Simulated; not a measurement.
# SrGaGeH: band edges against volume, part 3 of 4

How does the volume move the gap of SrGaGeH? The cell was relaxed beforehand at this level; its volume lies 9.0 % under that of the starting entry.

DFT LDA, scalar-relativistic, plane waves, PAW.

So far, gap on the ground-state mesh (eV): step 2 (tighter thresholds) 0.343; step 5 (curvature at the band edges, V/V0 1.06) 0.348; step 8 (effective masses, V/V0 1.03) 0.394.

## Step 9: Another volume, V/V0 0.97

The next volume of the series.

The cell differs from the one that the last finished run ended in (a 4.177 → 4.110 Å, b 4.177 → 4.110 Å, c 4.870 → 4.736 Å).

The input, input.yaml:

```yaml
crystal:
  lattice:
    - [4.1103507637, 0.0, 0.0]
    - [-2.0551753818, 3.5596681799, 0.0]
    - [0.0, 0.0, 4.7359710747]
  atoms:
    - { symbol: Sr, position: [0.3333333333, 0.6666666667, -0.0039450138] }
    - { symbol: Ga, position: [0.0, 0.0, 0.553486715] }
    - { symbol: Ge, position: [0.6666666667, 0.3333333333, 0.4339873796] }
    - { symbol: H, position: [0.0, 0.0, 0.9150709192] }
kpoints:
  mp_grid: { grid: [12, 12, 8] }
hamiltonian:
  xc: lda
scf:
  occupations: { method: gaussian, width: 0.02 }
output:
  forces: true
  stress: true
  eigenvalues: true
relax:
  adjacent_minimum: "off"
  f_tol: 0.001
  max_steps: 60
  cell: { stress_tol: 0.02, fix: [volume] }
```

On the command line:

```
dft run input.yaml --threads 4 --pin off --max-ram 8192MiB --backend cpu --events-out ev --progress --plain --runs-dir out
```

Numbers of over 12 decimals in the logs are rounded to 6 here.

Log:

```text
[...]
Crystal: 4 atoms, lattice volume = 69.294 Å³
Basis set: ecut = 420 eV, 1347 PW (Γ)
Bands: 23, of which v1, the nominal top of the filled ones, is band 19 counted from 1 (18 counted from 0)
Symmetry: 6 space group operations
[...]
k-points: 131 of 1152 (time reversal used)
[...]
cell:  # Å, volume = 69.2943 Å³
    - [4.128137, -2.8992408575751274e-11, -1.3108122461328097e-18]
    - [-2.064069, 3.575072, 6.554061230664062e-19]
    - [-1.5103258186163604e-18, 0, 4.695248]
  atoms:
    - { symbol: Sr, position: [0.333333, 0.666667, -0.00537233] }
    - { symbol: Ga, position: [-1.408672978902644e-19, 0, 0.551835] }
    - { symbol: Ge, position: [0.666667, 0.333333, 0.433013] }
    - { symbol: H, position: [3.4570221745733243e-19, 0, 0.919125] }
[key lines of the parts left out:]
SCF converged after 6 iterations
Free energy (F): -11384.885628 eV
Fermi energy:    9.927850 eV
P = ⅓ Tr σ = 1.7011 GPa (17.011 kbar)
```

It took 35 s on 4 threads of Arm Neoverse V2, shared host; peak memory 0.56 GiB; 2.3 min of CPU time.

Relaxation path:

| step | energy less that of the first step (eV) | largest force component (eV/Å) | pressure (GPa) | volume (Å³) |
| --- | --- | --- | --- | --- |
| 1 | 0.0000 | 0.0708 | 2.08 | 69.29 |
| 2 | -0.0023 | 0.0284 | 1.71 | 69.29 |
| 3 | -0.0024 | 0.0205 | 1.70 | 69.29 |
| 4 | -0.0024 | 0.0155 | 1.70 | 69.29 |
| 5 | -0.0024 | 0.0043 | 1.70 | 69.29 |
| 6 | -0.0024 | 0.0009 | 1.70 | 69.29 |
| 7* | -0.0024 | 0.0008 | 1.70 | 69.29 |

Relaxation steps marked * repeat the geometry before them on a plane-wave basis chosen anew for their cell, so energy and pressure can jump there. Relaxation step 4 was tried and not accepted.

The run keeps the 6 symmetry operations that it works with, so distortions that break them were not tested.

| conventional cell, symmetrised | before | after | change |
| --- | --- | --- | --- |
| a (Å) | 4.110 | 4.128 | +0.4 % |
| b (Å) | 4.110 | 4.128 | +0.4 % |
| c (Å) | 4.736 | 4.695 | -0.9 % |
| volume (Å³/atom) | 17.32 | 17.32 | +0.0 % |

The atoms that moved most (Å, as changes of fractional coordinates times the final cell):

| atom | dx | dy | dz | length |
| --- | --- | --- | --- | --- |
| H4 | 0.000 | 0.000 | 0.019 | 0.019 |
| Ga2 | 0.000 | 0.000 | -0.008 | 0.008 |
| Sr1 | 0.000 | 0.000 | -0.007 | 0.007 |

The relaxation ends with a largest force component of 7.6e-4 eV/Å.

## Step 10: Band mesh and path, band mesh 12×12×10, V/V0 0.97

The input, input.yaml:

```yaml
crystal:
  lattice:
    - [4.1281374105, 0.0, 0.0]
    - [-2.0640687052, 3.5750718678, 0.0]
    - [0.0, 0.0, 4.6952478318]
  atoms:
    - { symbol: Sr, position: [0.3333333333, 0.6666666667, -0.005372331] }
    - { symbol: Ga, position: [0.0, 0.0, 0.5518349013] }
    - { symbol: Ge, position: [0.6666666667, 0.3333333333, 0.4330127971] }
    - { symbol: H, position: [0.0, 0.0, 0.9191246326] }
kpoints:
  mp_grid: { grid: [12, 12, 8] }
  band_path:
    path:
      - [[0.0, 0.0, 0.0], [0.5, 0.0, 0.0], [0.33333333, 0.33333333, 0.0], [0.0, 0.0, 0.0], [0.0, 0.0, 0.5], [0.5, 0.0, 0.5], [0.33333333, 0.33333333, 0.5], [0.0, 0.0, 0.5]]
      - [[0.5, 0.0, 0.5], [0.5, 0.0, 0.0]]
      - [[0.33333333, 0.33333333, 0.5], [0.33333333, 0.33333333, 0.0]]
    npoints: 8
hamiltonian:
  xc: lda
scf:
  occupations: { method: gaussian, width: 0.01 }
  n_extra_bands: 10
output:
  eigenvalues: true
  boltztrap: { nscf_kmesh: [12, 12, 10] }
checkpoint:
  read: start.run
  write: ck
  compress: false
  write_wavefunctions: false
  write_every: 100000
```

Log:

```text
[...]
Crystal: 4 atoms, lattice volume = 69.294 Å³
Basis set: ecut = 420 eV, 1347 PW (Γ)
Bands: 29, of which v1, the nominal top of the filled ones, is band 19 counted from 1 (18 counted from 0)
Symmetry: 6 space group operations
[...]
k-points: 131 of 1152 (time reversal used)
[...]
--- Band table (eV; the first three rows and the last of 131) ---
  k-point 0: bands = [... 15 lower, 4.8794, 7.8584, 8.7789, 8.7789, 10.3717, 13.1079, 13.1079, 14.0162, ... 6 higher]
  k-point 1: bands = [... 15 lower, 4.5422, 8.1358, 8.8520, 8.8520, 10.4827, 12.5941, 12.5941, 13.9394, ... 6 higher]
  k-point 2: bands = [... 15 lower, 3.8492, 8.7083, 9.0535, 9.0535, 10.6964, 11.9381, 11.9381, 13.2519, ... 6 higher]
  k-point 130: bands = [... 15 lower, 2.1900, 5.2403, 6.3341, 8.1565, 12.2322, 13.8324, 14.2222, 14.7994, ... 6 higher]
[key lines of the parts left out:]
SCF converged after 3 iterations
Free energy (F): -11384.885628 eV
Fermi energy:    9.928403 eV
```

Elapsed: 12 s, on 4 threads; peak memory 0.56 GiB; 46 s of CPU time.

The electronic bands at the labelled points (eV, zero at the Fermi level of the run; v1 is the highest filled band, c1 the lowest empty one):

| point | v3 | v2 | v1 | c1 | c2 | c3 | c4 |
| --- | --- | --- | --- | --- | --- | --- | --- |
| Γ | -2.07 | -1.15 | -1.15 | 0.44 | 3.18 | 3.18 | 4.09 |
| M | -3.71 | -2.12 | -1.16 | 0.15 | 1.63 | 2.83 | 3.03 |
| K | -4.50 | -3.17 | -1.20 | 0.44 | 2.52 | 3.66 | 5.28 |
| Γ | -2.07 | -1.15 | -1.15 | 0.44 | 3.18 | 3.18 | 4.09 |
| A | -0.48 | -0.48 | -0.15 | 0.37 | 1.35 | 1.35 | 2.50 |
| L | -4.88 | -2.59 | -2.15 | 1.18 | 3.29 | 4.53 | 5.20 |
| H | -4.69 | -3.59 | -1.77 | 2.30 | 3.90 | 4.29 | 4.87 |
| A | -0.48 | -0.48 | -0.15 | 0.37 | 1.35 | 1.35 | 2.50 |
| jump to L | -4.88 | -2.59 | -2.15 | 1.18 | 3.29 | 4.53 | 5.20 |
| M | -3.71 | -2.12 | -1.16 | 0.15 | 1.63 | 2.83 | 3.03 |
| jump to H | -4.69 | -3.59 | -1.77 | 2.30 | 3.90 | 4.29 | 4.87 |
| K | -4.50 | -3.17 | -1.20 | 0.44 | 2.52 | 3.66 | 5.28 |

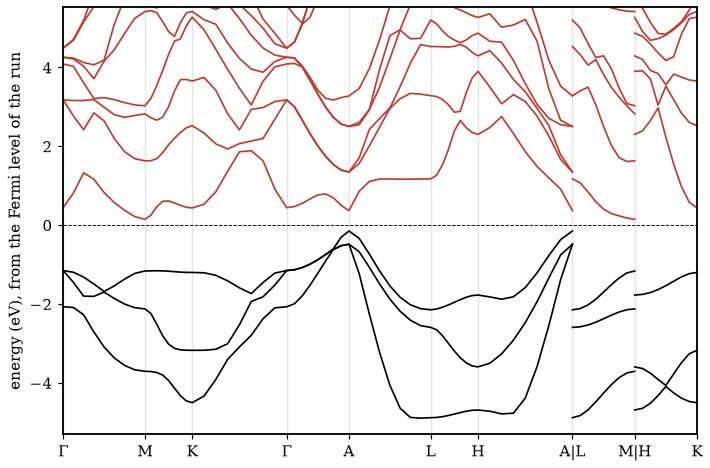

Electronic bands along the path; lines of filled and empty bands in two colours.

The path shows an indirect gap of 0.29 eV (valence top at A, conduction bottom at M). The least direct gap is 0.52 eV.

## Step 11: Curvature at the band edges, V/V0 0.97

input.yaml, the sections that differ from step 10:

```yaml
kpoints:
  mp_grid: { grid: [12, 12, 8] }
output:
  eigenvalues: true
  eigenstates:
    kpoints:
      - [0.0, -0.5, 0.0]
      - [0.005256108, -0.502628054, 0.0]
      - [0.0, -0.495448077, 0.0]
      - [0.0, -0.5, 0.005978175]
      - [0.003716629, -0.498639619, 0.0]
      - [0.003716629, -0.50507701, 0.0]
      - [0.003716629, -0.501858315, 0.004227208]
      - [0.003716629, -0.501858315, -0.004227208]
      [... 204 more points cut here ...]
# crystal, hamiltonian, scf, checkpoint: as in step 10
```

Log:

```text
[...]
Crystal: 4 atoms, lattice volume = 69.294 Å³
Basis set: ecut = 420 eV, 1347 PW (Γ)
Bands: 29, of which v1, the nominal top of the filled ones, is band 19 counted from 1 (18 counted from 0)
Symmetry: 6 space group operations
[...]
k-points: 131 of 1152 (time reversal used)
[...]
--- Band table (eV; the first three rows and the last of 131) ---
  k-point 0: bands = [... 15 lower, 4.8794, 7.8584, 8.7789, 8.7789, 10.3717, 13.1079, 13.1079, 14.0162, ... 6 higher]
  k-point 1: bands = [... 15 lower, 4.5422, 8.1358, 8.8520, 8.8520, 10.4827, 12.5941, 12.5941, 13.9394, ... 6 higher]
  k-point 2: bands = [... 15 lower, 3.8492, 8.7083, 9.0535, 9.0535, 10.6964, 11.9381, 11.9381, 13.2519, ... 6 higher]
  k-point 130: bands = [... 15 lower, 2.1900, 5.2403, 6.3341, 8.1565, 12.2322, 13.8324, 14.2222, 14.7994, ... 6 higher]
[key lines of the parts left out:]
SCF converged after 3 iterations
Free energy (F): -11384.885628 eV
Fermi energy:    9.928403 eV
```

The job ended after 12 s (4 threads; peak memory 0.56 GiB; 48 s of CPU time).

At V/V0 = 0.97 the gap is 0.30 eV, from A to M, against 0.39 eV (A to M) at 1.03.

## Step 12: Another volume, V/V0 0.94

The next volume of the series.

The cell differs from the one that the last finished run ended in (a 4.128 → 4.068 Å, b 4.128 → 4.068 Å; other edges change by under 0.2 %).

The input, input.yaml:

```yaml
crystal:
  lattice:
    - [4.0675314961, 0.0, 0.0]
    - [-2.033765748, 3.5225856063, 0.0]
    - [0.0, 0.0, 4.6866344549]
  atoms:
    - { symbol: Sr, position: [0.3333333333, 0.6666666667, -0.0039450138] }
    - { symbol: Ga, position: [0.0, 0.0, 0.553486715] }
    - { symbol: Ge, position: [0.6666666667, 0.3333333333, 0.4339873796] }
    - { symbol: H, position: [0.0, 0.0, 0.9150709192] }
kpoints:
  mp_grid: { grid: [12, 12, 8] }
hamiltonian:
  xc: lda
scf:
  occupations: { method: gaussian, width: 0.02 }
output:
  forces: true
  stress: true
  eigenvalues: true
relax:
  adjacent_minimum: "off"
  f_tol: 0.001
  max_steps: 60
  cell: { stress_tol: 0.02, fix: [volume] }
```

Log:

```text
[...]
Crystal: 4 atoms, lattice volume = 67.151 Å³
Basis set: ecut = 420 eV, 1299 PW (Γ)
Bands: 23, of which v1, the nominal top of the filled ones, is band 19 counted from 1 (18 counted from 0)
Symmetry: 6 space group operations
[...]
k-points: 131 of 1152 (time reversal used)
[...]
cell:  # Å, volume = 67.1512 Å³
    - [4.104380, -2.912907098849232e-11, -1.3514631455547824e-18]
    - [-2.052190, 3.554497, 6.757315727690893e-19]
    - [-1.5571640314455666e-18, 0, 4.602860]
  atoms:
    - { symbol: Sr, position: [0.333333, 0.666667, -0.00699265] }
    - { symbol: Ga, position: [-1.5908102601109307e-19, 0, 0.549756] }
    - { symbol: Ge, position: [0.666667, 0.333333, 0.432279] }
    - { symbol: H, position: [3.6188961666911884e-19, 0, 0.923558] }
[key lines of the parts left out:]
SCF converged after 6 iterations
Free energy (F): -11384.850105 eV
Fermi energy:    10.340293 eV
P = ⅓ Tr σ = 3.6621 GPa (36.621 kbar)
```

Wall time 34 s (4 threads); peak memory 0.56 GiB; 2.2 min of CPU time.

Step by step:

| step | energy less that of the first step (eV) | largest force component (eV/Å) | pressure (GPa) | volume (Å³) |
| --- | --- | --- | --- | --- |
| 1 | 0.0000 | 0.1513 | 4.53 | 67.15 |
| 2 | -0.0101 | 0.0686 | 3.71 | 67.15 |
| 3 | -0.0106 | 0.0128 | 3.67 | 67.15 |
| 4 | -0.0106 | 0.0082 | 3.66 | 67.15 |
| 5 | -0.0106 | 0.0090 | 3.66 | 67.15 |
| 6 | -0.0106 | 0.0000 | 3.66 | 67.15 |
| 7* | -0.0106 | 0.0003 | 3.66 | 67.15 |

Relaxation steps marked * repeat the geometry before them on a plane-wave basis chosen anew for their cell, so energy and pressure can jump there. Relaxation step 5 was tried and not accepted.

The run keeps the 6 symmetry operations that it works with, so distortions that break them were not tested.

| conventional cell, symmetrised | before | after | change |
| --- | --- | --- | --- |
| a (Å) | 4.068 | 4.104 | +0.9 % |
| b (Å) | 4.068 | 4.104 | +0.9 % |
| c (Å) | 4.687 | 4.603 | -1.8 % |
| volume (Å³/atom) | 16.79 | 16.79 | +0.0 % |

The atoms that moved most (Å, as changes of fractional coordinates times the final cell):

| atom | dx | dy | dz | length |
| --- | --- | --- | --- | --- |
| H4 | 0.000 | 0.000 | 0.039 | 0.039 |
| Ga2 | 0.000 | 0.000 | -0.017 | 0.017 |
| Sr1 | 0.000 | 0.000 | -0.014 | 0.014 |
| Ge3 | 0.000 | 0.000 | -0.008 | 0.008 |

The relaxed structure:

```cif
data_structure
_symmetry_space_group_name_H-M 'P 1'
_symmetry_Int_Tables_number 1
_cell_length_a 4.1044
_cell_length_b 4.1044
_cell_length_c 4.6029
_cell_angle_alpha 90.000
_cell_angle_beta 90.000
_cell_angle_gamma 120.000
_cell_volume 67.15
loop_
_atom_site_label
_atom_site_type_symbol
_atom_site_fract_x
_atom_site_fract_y
_atom_site_fract_z
_atom_site_occupancy
Sr1 Sr 0.33333 0.66667 0.99301 1
Ga2 Ga 0.00000 0.00000 0.54976 1
Ge3 Ge 0.66667 0.33333 0.43228 1
H4 H 0.00000 0.00000 0.92356 1
```

The relaxation ends with a largest force component of 3.2e-4 eV/Å.

## Step 13: Bands over the whole zone, band mesh 12×12×10, V/V0 0.94

The input, input.yaml:

```yaml
crystal:
  lattice:
    - [4.1043800202, 0.0, 0.0]
    - [-2.0521900101, 3.5544973643, 0.0]
    - [0.0, 0.0, 4.6028603675]
  atoms:
    - { symbol: Sr, position: [0.3333333333, 0.6666666667, -0.0069926536] }
    - { symbol: Ga, position: [0.0, 0.0, 0.5497559383] }
    - { symbol: Ge, position: [0.6666666667, 0.3333333333, 0.4322787415] }
    - { symbol: H, position: [0.0, 0.0, 0.9235579737] }
kpoints:
  mp_grid: { grid: [12, 12, 8] }
  band_path:
    path:
      - [[0.0, 0.0, 0.0], [0.5, 0.0, 0.0], [0.33333333, 0.33333333, 0.0], [0.0, 0.0, 0.0], [0.0, 0.0, 0.5], [0.5, 0.0, 0.5], [0.33333333, 0.33333333, 0.5], [0.0, 0.0, 0.5]]
      - [[0.5, 0.0, 0.5], [0.5, 0.0, 0.0]]
      - [[0.33333333, 0.33333333, 0.5], [0.33333333, 0.33333333, 0.0]]
    npoints: 8
hamiltonian:
  xc: lda
scf:
  occupations: { method: gaussian, width: 0.01 }
  n_extra_bands: 10
output:
  eigenvalues: true
  boltztrap: { nscf_kmesh: [12, 12, 10] }
checkpoint:
  read: start.run
  write: ck
  compress: false
  write_wavefunctions: false
  write_every: 100000
```

Log:

```text
[...]
Crystal: 4 atoms, lattice volume = 67.151 Å³
Basis set: ecut = 420 eV, 1299 PW (Γ)
Bands: 29, of which v1, the nominal top of the filled ones, is band 19 counted from 1 (18 counted from 0)
Symmetry: 6 space group operations
[...]
k-points: 131 of 1152 (time reversal used)
[...]
--- Band table (eV; the first three rows and the last of 131) ---
  k-point 0: bands = [... 15 lower, 5.3230, 8.2968, 9.0734, 9.0734, 10.7633, 13.5196, 13.5196, 14.5095, ... 6 higher]
  k-point 1: bands = [... 15 lower, 4.9644, 8.5748, 9.1515, 9.1515, 10.8953, 12.9775, 12.9775, 14.4400, ... 6 higher]
  k-point 2: bands = [... 15 lower, 4.2277, 9.1424, 9.3673, 9.3673, 11.1612, 12.2928, 12.2928, 13.6937, ... 6 higher]
  k-point 130: bands = [... 15 lower, 2.5129, 5.5409, 6.6834, 8.5170, 12.7558, 14.3322, 14.7095, 15.3080, ... 6 higher]
[key lines of the parts left out:]
SCF converged after 3 iterations
Free energy (F): -11384.850105 eV
Fermi energy:    10.340932 eV
```

Wall time 12 s (4 threads); peak memory 0.56 GiB.

## Step 14: Curvature at the band edges, V/V0 0.94

input.yaml, the sections that differ from step 13:

```yaml
kpoints:
  mp_grid: { grid: [12, 12, 8] }
output:
  eigenvalues: true
  eigenstates:
    kpoints:
      - [0.0, -0.5, 0.0]
      - [0.005225859, -0.502612929, 0.0]
      - [0.0, -0.495474273, 0.0]
      - [0.0, -0.5, 0.005860544]
      - [0.00369524, -0.498647448, 0.0]
      - [0.00369524, -0.505047792, 0.0]
      - [0.00369524, -0.50184762, 0.00414403]
      - [0.00369524, -0.50184762, -0.00414403]
      [... 204 more points cut here ...]
# crystal, hamiltonian, scf, checkpoint: as in step 13
```

Log:

```text
[...]
Crystal: 4 atoms, lattice volume = 67.151 Å³
Basis set: ecut = 420 eV, 1299 PW (Γ)
Bands: 29, of which v1, the nominal top of the filled ones, is band 19 counted from 1 (18 counted from 0)
Symmetry: 6 space group operations
[...]
k-points: 131 of 1152 (time reversal used)
[...]
--- Band table (eV; the first three rows and the last of 131) ---
  k-point 0: bands = [... 15 lower, 5.3230, 8.2968, 9.0734, 9.0734, 10.7633, 13.5196, 13.5196, 14.5095, ... 6 higher]
  k-point 1: bands = [... 15 lower, 4.9644, 8.5748, 9.1515, 9.1515, 10.8953, 12.9775, 12.9775, 14.4400, ... 6 higher]
  k-point 2: bands = [... 15 lower, 4.2277, 9.1424, 9.3673, 9.3673, 11.1612, 12.2928, 12.2928, 13.6937, ... 6 higher]
  k-point 130: bands = [... 15 lower, 2.5129, 5.5409, 6.6834, 8.5170, 12.7558, 14.3322, 14.7095, 15.3080, ... 6 higher]
[key lines of the parts left out:]
SCF converged after 3 iterations
Free energy (F): -11384.850105 eV
Fermi energy:    10.340932 eV
```

Elapsed: 12 s, on 4 threads; peak memory 0.56 GiB; 47 s of CPU time.

At V/V0 = 0.94 the gap is 0.25 eV, from A to M, against 0.30 eV (A to M) at 0.97.

## Step 15: Another volume, V/V0 0.9

The next volume of the series.

The cell differs from the one that the last finished run ended in (a 4.104 → 4.009 Å, b 4.104 → 4.009 Å, c 4.603 → 4.619 Å).

The input, input.yaml:

```yaml
crystal:
  lattice:
    - [4.0089977247, 0.0, 0.0]
    - [-2.0044988623, 3.4718938733, 0.0]
    - [0.0, 0.0, 4.6191914886]
  atoms:
    - { symbol: Sr, position: [0.3333333333, 0.6666666667, -0.0039450138] }
    - { symbol: Ga, position: [0.0, 0.0, 0.553486715] }
    - { symbol: Ge, position: [0.6666666667, 0.3333333333, 0.4339873796] }
    - { symbol: H, position: [0.0, 0.0, 0.9150709192] }
kpoints:
  mp_grid: { grid: [12, 12, 8] }
hamiltonian:
  xc: lda
scf:
  occupations: { method: gaussian, width: 0.02 }
output:
  forces: true
  stress: true
  eigenvalues: true
relax:
  adjacent_minimum: "off"
  f_tol: 0.001
  max_steps: 60
  cell: { stress_tol: 0.02, fix: [volume] }
```

Log:

```text
[...]
Crystal: 4 atoms, lattice volume = 64.294 Å³
Basis set: ecut = 420 eV, 1287 PW (Γ)
Bands: 23, of which v1, the nominal top of the filled ones, is band 19 counted from 1 (18 counted from 0)
Symmetry: 6 space group operations
[...]
k-points: 131 of 1152 (time reversal used)
[...]
- [4.073935, -2.933503985613677e-11, -4.7300952922936854e-18]
    - [-2.036967, 3.528131, 3.1685630343046047e-19]
    - [-5.450044478674992e-18, -2.7250222392786316e-18, 4.473109]
  atoms:
    - { symbol: Sr, position: [0.333333, 0.666667, -0.00941414] }
    - { symbol: Ga, position: [-8.058149015535958e-19, -3.6101996371177046e-19, 0.546154] }
    - { symbol: Ge, position: [0.666667, 0.333333, 0.431723] }
    - { symbol: H, position: [1.6556894659365579e-18, 7.417794703944438e-19, 0.930137] }
[key lines of the parts left out:]
SCF converged after 7 iterations
Free energy (F): -11384.758178 eV
Fermi energy:    10.943022 eV
P = ⅓ Tr σ = 6.7491 GPa (67.491 kbar)
```

Run time: 40 s. Hardware: 4 threads; peak memory 0.56 GiB; 2.6 min of CPU time.

The relaxation ends with a largest force component of 5.9e-4 eV/Å.

## Step 16: Band mesh and path, band mesh 12×12×10, V/V0 0.9

The input, input.yaml:

```yaml
crystal:
  lattice:
    - [4.0739346609, 0.0, 0.0]
    - [-2.0369673304, 3.5281309097, 0.0]
    - [0.0, 0.0, 4.4731088557]
  atoms:
    - { symbol: Sr, position: [0.3333333333, 0.6666666667, -0.0094141441] }
    - { symbol: Ga, position: [0.0, 0.0, 0.5461543729] }
    - { symbol: Ge, position: [0.6666666667, 0.3333333333, 0.4317232562] }
    - { symbol: H, position: [0.0, 0.0, 0.9301365149] }
kpoints:
  mp_grid: { grid: [12, 12, 8] }
  band_path:
    path:
      - [[0.0, 0.0, 0.0], [0.5, 0.0, 0.0], [0.33333333, 0.33333333, 0.0], [0.0, 0.0, 0.0], [0.0, 0.0, 0.5], [0.5, 0.0, 0.5], [0.33333333, 0.33333333, 0.5], [0.0, 0.0, 0.5]]
      - [[0.5, 0.0, 0.5], [0.5, 0.0, 0.0]]
      - [[0.33333333, 0.33333333, 0.5], [0.33333333, 0.33333333, 0.0]]
    npoints: 8
hamiltonian:
  xc: lda
scf:
  occupations: { method: gaussian, width: 0.01 }
  n_extra_bands: 10
output:
  eigenvalues: true
  boltztrap: { nscf_kmesh: [12, 12, 10] }
checkpoint:
  read: start.run
  write: ck
  compress: false
  write_wavefunctions: false
  write_every: 100000
```

Log:

```text
[...]
Crystal: 4 atoms, lattice volume = 64.294 Å³
Basis set: ecut = 420 eV, 1263 PW (Γ)
Bands: 29, of which v1, the nominal top of the filled ones, is band 19 counted from 1 (18 counted from 0)
Symmetry: 6 space group operations
[...]
k-points: 131 of 1152 (time reversal used)
[...]
--- Band table (eV; the first three rows and the last of 131) ---
  k-point 0: bands = [... 15 lower, 5.9721, 8.9422, 9.4855, 9.4855, 11.2997, 14.1077, 14.1077, 15.2168, ... 6 higher]
  k-point 1: bands = [... 15 lower, 5.5833, 9.2136, 9.5711, 9.5711, 11.4684, 13.5220, 13.5220, 15.1629, ... 6 higher]
  k-point 2: bands = [... 15 lower, 4.7824, 9.7621, 9.8084, 9.8084, 11.8225, 12.7933, 12.7933, 14.3280, ... 6 higher]
  k-point 130: bands = [... 15 lower, 2.9804, 5.9695, 7.1989, 9.0365, 13.5108, 15.0301, 15.3767, 16.0549, ... 6 higher]
[key lines of the parts left out:]
SCF converged after 3 iterations
Free energy (F): -11384.758178 eV
Fermi energy:    10.943761 eV
```

Run time: 12 s. Hardware: 4 threads; peak memory 0.55 GiB; 46 s of CPU time.

(Continued in part 4 of 4.)

[Launcher and loader lines and one remark on files are left out of these logs.]

[Logs are printed without paths, hosts, clocks, repeated set-up lines and the standing remarks that a program may print on its own settings, such as how far it seeks lower states.]

[Hosts, paths, dates, database ids (printed as entryN), source tags and the programs' standing remarks are cut or masked in the printed files.]
